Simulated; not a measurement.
Geometry relaxation, with input and output: WS2F2

- system: WS2F2
- method: RKS PBE-D4/def2-SVP

The geometry: force-field start. Figures and captions count atoms from 1; the log counts them from 0 in places.

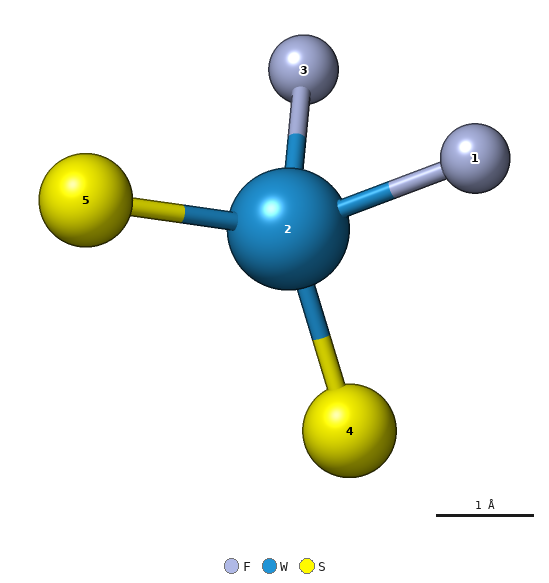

The input geometry (ball-and-stick view, seen at a tilt; atoms are numbered from 1 in the order of the input). Sticks mark near contacts.

## Input
```yaml
crystal:
  periodic: [false, false, false]
  atoms:
    - {symbol: F, position_ang: [-0.593300, -0.830200, 1.822700]}
    - {symbol: W, position_ang: [-0.074700, 0.126400, -0.102700]}
    - {symbol: F, position_ang: [2.008400, -1.015800, 0.010500]}
    - {symbol: S, position_ang: [-1.733900, -0.751700, -1.326100]}
    - {symbol: S, position_ang: [0.443500, 2.397600, -0.445800]}
basis:
  gaussian: {orbitals: def2-SVP}
hamiltonian: {xc: pbe, dispersion: d4}
relax: {f_tol: 0.03, max_steps: 200}
```

Machine: 4 threads of Arm Neoverse V1, 23 GiB of memory available, shared host.

Command:
```bash
dft run in.yaml --threads 4 --pin off --events-out ev --progress --plain --max-ram 10444MiB
```

## The program's output
```
Functional definition: PBE
  name "PBE"
  cite "Perdew, Burke & Ernzerhof, Phys. Rev. Lett. 77, 3865 (1996) doi:10.1103/PhysRevLett.77.3865"
  parent pbe
  parameter kappa = 0.804
  parameter beta = 0.06672455060314922
  exchange = pbe_x(kappa = kappa, mu = beta*pi^2/3)
  correlation = pbe_c(beta = beta)
1013 factors; their error is unknown
mean field evaluation 1: about -28896.2480 eV, gradient 7.1e1 eV
mean field evaluation 2: about -28307.7636 eV, gradient 3.7e2 eV
mean field evaluation 4: about -28897.0289 eV, gradient 6.3e1 eV
mean field evaluation 8: about -28907.4532 eV, gradient 1.2e1 eV
mean field evaluation 16: about -28907.7704 eV, gradient 1.4e-1 eV
mean field -28907.77039544 eV, -1062.3409676421 hartree, gradient 4.3e-5 eV, S^2 0.000000; 1 other end points of the search recorded, 0 dependent functions left out
the calculation of the forces begins
reference -28907.77045690 eV, -1062.3409699006 hartree; 32, 32 occupied and 64, 64 virtual orbitals, 1013 factors
relax step   1: F+E_penalty+E_count = -28907.92881551 eV  Δ(F+E_penalty+E_count) = +0.000e0 eV  max|allowed force component| = 4.045e0 eV/Å  Δτ_max = 0.0000 Å  (57 SCF iters, accepted)
these checks for a lower state are left out or cut short: starts, cluster_reference, orbital_swaps, neighbouring_geometries, increment
1013 factors; their error is unknown
mean field evaluation 32: about -28910.7423 eV, gradient 2.7e0 eV
mean field -28910.76314448 eV, -1062.4509491404 hartree, gradient 2.7e-5 eV, S^2 0.000000; 0 other end points of the search recorded, 0 dependent functions left out
the calculation of the forces begins
reference -28910.76320489 eV, -1062.4509513607 hartree; 32, 32 occupied and 64, 64 virtual orbitals, 1013 factors
relax step   2: F+E_penalty+E_count = -28910.93495792 eV  Δ(F+E_penalty+E_count) = -3.006e0 eV  max|allowed force component| = 3.264e0 eV/Å  Δτ_max = 0.1950 Å  (47 SCF iters, accepted)
these checks for a lower state are left out or cut short: starts, cluster_reference, orbital_swaps, neighbouring_geometries, increment
1013 factors; their error is unknown
mean field -28911.61458029 eV, -1062.4822388295 hartree, gradient 1.4e-5 eV, S^2 0.000000; 0 other end points of the search recorded, 0 dependent functions left out
the calculation of the forces begins
reference -28911.61463927 eV, -1062.4822409970 hartree; 32, 32 occupied and 64, 64 virtual orbitals, 1013 factors
relax step   3: F+E_penalty+E_count = -28911.79697186 eV  Δ(F+E_penalty+E_count) = -8.620e-1 eV  max|allowed force component| = 3.110e0 eV/Å  Δτ_max = 0.1949 Å  (39 SCF iters, accepted)
these checks for a lower state are left out or cut short: starts, cluster_reference, orbital_swaps, neighbouring_geometries, increment
1013 factors; their error is unknown
mean field -28911.99408693 eV, -1062.4961854412 hartree, gradient 2.4e-5 eV, S^2 0.000000; 0 other end points of the search recorded, 0 dependent functions left out
the calculation of the forces begins
reference -28911.99414661 eV, -1062.4961876344 hartree; 32, 32 occupied and 64, 64 virtual orbitals, 1013 factors
relax step   4: F+E_penalty+E_count = -28912.17603608 eV  Δ(F+E_penalty+E_count) = -3.791e-1 eV  max|allowed force component| = 6.436e-1 eV/Å  Δτ_max = 0.2000 Å  (38 SCF iters, accepted)
these checks for a lower state are left out or cut short: starts, cluster_reference, orbital_swaps, neighbouring_geometries, increment
1013 factors; their error is unknown
mean field -28912.08407925 eV, -1062.4994925979 hartree, gradient 1.9e-5 eV, S^2 0.000000; 0 other end points of the search recorded, 0 dependent functions left out
the calculation of the forces begins
reference -28912.08413950 eV, -1062.4994948122 hartree; 32, 32 occupied and 64, 64 virtual orbitals, 1013 factors
relax step   5: F+E_penalty+E_count = -28912.26718909 eV  Δ(F+E_penalty+E_count) = -9.115e-2 eV  max|allowed force component| = 2.302e-1 eV/Å  Δτ_max = 0.1141 Å  (38 SCF iters, accepted)
these checks for a lower state are left out or cut short: starts, cluster_reference, orbital_swaps, neighbouring_geometries, increment
1013 factors; their error is unknown
mean field evaluation 64: about -28912.1467 eV, gradient 9.5e0 eV
mean field -28912.09245244 eV, -1062.4998003071 hartree, gradient 1.5e-5 eV, S^2 0.000000; 0 other end points of the search recorded, 0 dependent functions left out
the calculation of the forces begins
reference -28912.09251279 eV, -1062.4998025250 hartree; 32, 32 occupied and 64, 64 virtual orbitals, 1013 factors
relax step   6: F+E_penalty+E_count = -28912.27627103 eV  Δ(F+E_penalty+E_count) = -9.082e-3 eV  max|allowed force component| = 4.936e-2 eV/Å  Δτ_max = 0.0247 Å  (33 SCF iters, accepted)
these checks for a lower state are left out or cut short: starts, cluster_reference, orbital_swaps, neighbouring_geometries, increment
1013 factors; their error is unknown
mean field -28912.09357644 eV, -1062.4998416132 hartree, gradient 2.3e-5 eV, S^2 0.000000; 0 other end points of the search recorded, 0 dependent functions left out
the calculation of the forces begins
reference -28912.09363687 eV, -1062.4998438340 hartree; 32, 32 occupied and 64, 64 virtual orbitals, 1013 factors
relax step   7: F+E_penalty+E_count = -28912.27760686 eV  Δ(F+E_penalty+E_count) = -1.336e-3 eV  max|allowed force component| = 1.255e-2 eV/Å  Δτ_max = 0.0208 Å  (32 SCF iters, accepted)
1013 factors; their error is unknown
mean field evaluation 96: about -28912.0936 eV, gradient 7.5e-4 eV
```

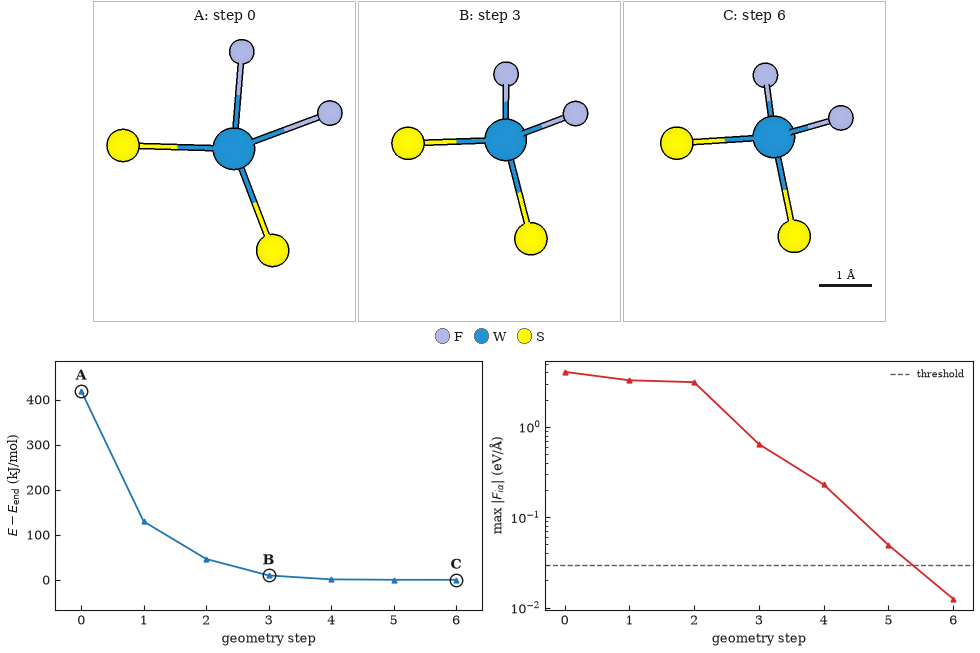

Frames of the relaxation (ball-and-stick view, seen at a tilt) above the curves, on which the letters mark them (the first geometry is step 0 here and step 1 in the log).

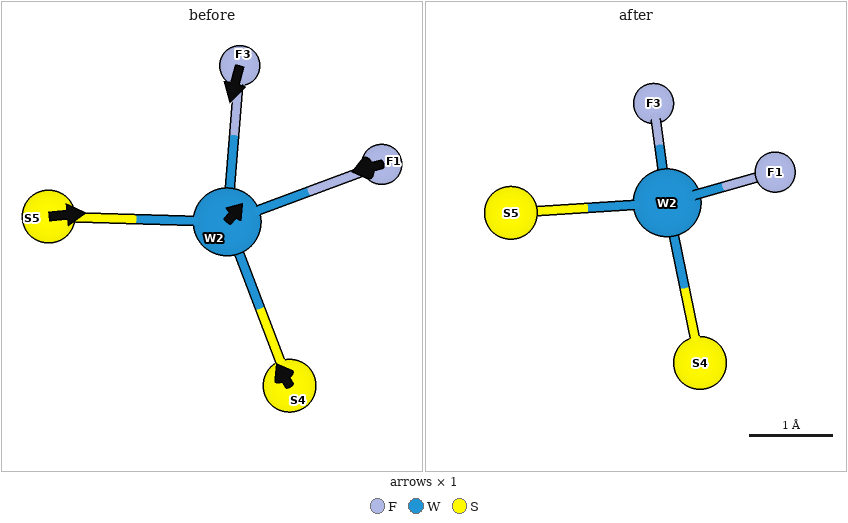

Before (left) and after (right) the relaxation, at one scale (ball-and-stick view, seen at a tilt). The black arrows give the displacements, at true length. After 6 geometry steps the energy has fallen by 419.6 kJ/mol. Largest force component: 4 eV/Å at the start, 0.013 eV/Å at the end. The largest move after the best rigid fit is that of F3, 0.48 Å. Largest moves by element: F 0.48 Å, S 0.47 Å, W 0.31 Å. Distances before and after: W2–F3 2.378 → 1.866 Å, F1–W2 2.212 → 1.866 Å, W2–S5 2.355 → 2.140 Å, W2–S4 2.241 → 2.140 Å. Among the angles that change: F1–W2–F3 87.5° → 117.1°, F1–W2–S5 126.6° → 108.1°, F3–W2–S4 119.1° → 108.0°. (Atoms are counted from 1 in the order of the input.)

```
mean field -28912.09357644 eV, -1062.4998416132 hartree, gradient 2.2e-5 eV, S^2 0.000000; 1 other end points of the search recorded, 0 dependent functions left out
the calculation of the forces begins
reference -28912.09363687 eV, -1062.4998438340 hartree; 32, 32 occupied and 64, 64 virtual orbitals, 1013 factors
Total energy: -28912.27766729 eV, -1062.5066068273 hartree
Atom 0 at    -0.616735    -0.365935     1.785176 Å, force     0.000575    -0.000727    -0.000845 eV/Å
Atom 1 at     0.067636    -0.082869     0.072147 Å, force    -0.005254    -0.012550    -0.001941 eV/Å
Atom 2 at     1.684560    -0.916155    -0.344247 Å, force     0.006547     0.002717     0.003644 eV/Å
Atom 3 at    -1.396263    -0.733013    -1.346573 Å, force    -0.003526     0.004272     0.002029 eV/Å
Atom 4 at     0.310802     2.024273    -0.207903 Å, force     0.001657     0.006288    -0.002887 eV/Å
Dipole moment:     0.077144    -0.091533     0.107209 e Å
```

## Trajectory as extended XYZ (Å, eV, eV/Å), 7 frames, from step=1 to step=7
```
5
Properties=species:S:1:pos:R:3:forces:R:3 step=1 energy=-28907.92882
F    -0.5933   -0.8302    1.8227    0.8829   2.5852  -3.7301
W    -0.0747    0.1264   -0.1027    2.2483  -2.4353   2.7936
F     2.0084   -1.0158    0.0105   -4.0452   2.2564  -0.7102
S    -1.7339   -0.7517   -1.3261    2.2780   1.5776   1.0954
S     0.4435    2.3976   -0.4458   -1.3640  -3.9839   0.5513
5
Properties=species:S:1:pos:R:3:forces:R:3 step=2 energy=-28910.93496
F    -0.5652   -0.7349    1.7069    0.6873   1.8552  -2.0492
W     0.0193    0.0402   -0.0230    1.6671  -1.7110   1.3745
F     1.8404   -0.9230   -0.0240   -3.2639   1.6896  -0.6016
S    -1.6326   -0.6876   -1.2821    1.6523   0.7598   0.5775
S     0.3881    2.2315   -0.4193   -0.7428  -2.5936   0.6988
5
Properties=species:S:1:pos:R:3:forces:R:3 step=3 energy=-28911.79697
F    -0.5250   -0.6293    1.6467   -0.2479   0.5045   0.9547
W     0.0845   -0.0308    0.0135   -3.1097   1.8794  -0.4806
F     1.6675   -0.8451   -0.0689    2.7360  -1.5491  -0.8523
S    -1.5373   -0.6711   -1.2725    0.8032  -0.0046  -0.1220
S     0.3602    2.1027   -0.3602   -0.1816  -0.8302   0.5002
5
Properties=species:S:1:pos:R:3:forces:R:3 step=4 energy=-28912.17604
F    -0.5038   -0.4508    1.7342   -0.3061   0.2184   0.2627
W     0.0425   -0.0270    0.0143   -0.3619   0.0401   0.2308
F     1.6278   -0.9388   -0.2034    0.6436  -0.1868  -0.4360
S    -1.4393   -0.7533   -1.3617    0.1487   0.2234  -0.0054
S     0.3228    2.0962   -0.2248   -0.1244  -0.2952  -0.0522
5
Properties=species:S:1:pos:R:3:forces:R:3 step=5 energy=-28912.26719
F    -0.5748   -0.3766    1.7840   -0.0814   0.0478  -0.1210
W     0.0512   -0.0672    0.0515    0.2177  -0.2137   0.2302
F     1.6697   -0.9309   -0.3070   -0.1013   0.1207  -0.0695
S    -1.4058   -0.7423   -1.3664    0.0059   0.0902   0.0324
S     0.3097    2.0434   -0.2034   -0.0409  -0.0450  -0.0722
5
Properties=species:S:1:pos:R:3:forces:R:3 step=6 energy=-28912.27627
F    -0.5995   -0.3762    1.7833   -0.0467   0.0242   0.0079
W     0.0630   -0.0781    0.0655    0.0195  -0.0217   0.0268
F     1.6809   -0.9203   -0.3242    0.0167   0.0108  -0.0494
S    -1.4023   -0.7292   -1.3527    0.0111   0.0039   0.0122
S     0.3079    2.0301   -0.2132   -0.0005  -0.0171   0.0025
5
Properties=species:S:1:pos:R:3:forces:R:3 step=7 energy=-28912.27761
F    -0.6167   -0.3659    1.7852    0.0006  -0.0007  -0.0008
W     0.0676   -0.0829    0.0721   -0.0053  -0.0126  -0.0019
F     1.6846   -0.9162   -0.3442    0.0065   0.0027   0.0036
S    -1.3963   -0.7330   -1.3466   -0.0035   0.0043   0.0020
S     0.3108    2.0243   -0.2079    0.0017   0.0063  -0.0029
```

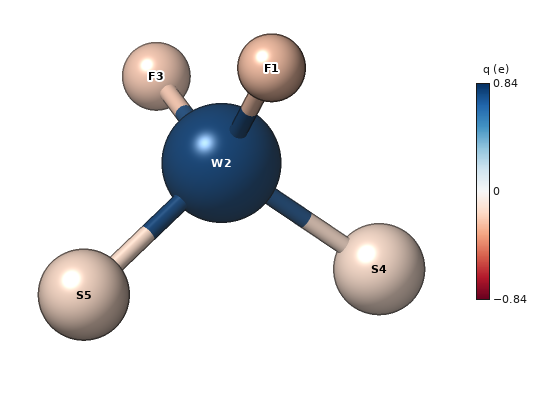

Mulliken charges, as the colour of each atom (ball-and-stick view, seen at a tilt; atoms are numbered from 1 in the order of the input). By element: F −0.24, W +0.80 and S −0.16 e.

## Summary

| quantity | value |
| --- | --- |
| outcome | converged |
| total energy | −28912.2777 eV |
| mean-field energy | −28912.0936 eV |
| dispersion energy | −0.1840 eV |
| SCF solution under orbital rotations | stable |
| largest force (length of the vector) at the end | 0.014 eV/Å |
| dipole moment | 0.77 D |
| wall time | 10 s (CPU time 36 s) |
| peak memory | 0.15 GiB |
